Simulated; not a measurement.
# How Pt expands on heating

Pt (space group Fm3̄m, No. 225), a = 3.893 Å. Computed with LDA phonons from the program in the quasi-harmonic approximation.

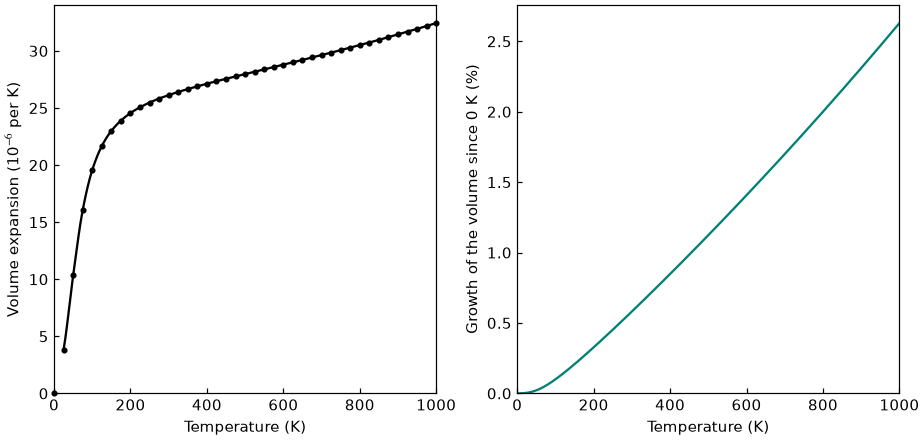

At 300 K the volume grows by 26.1 × 10⁻⁶ per kelvin, which is 8.7 × 10⁻⁶ for a length. From 0 to 1000 K the volume grows by 2.63 % in all. The quasi-harmonic approximation behind this lets the phonons depend on the volume and on nothing else, which fails near melting.

Measured cost: 76 s on 8 threads of Arm Neoverse V2, shared host (DFPT phonons, LDA, Pt, 1 atom, k-mesh 20×20×20, cutoff 420 eV, q-mesh 4×4×4).
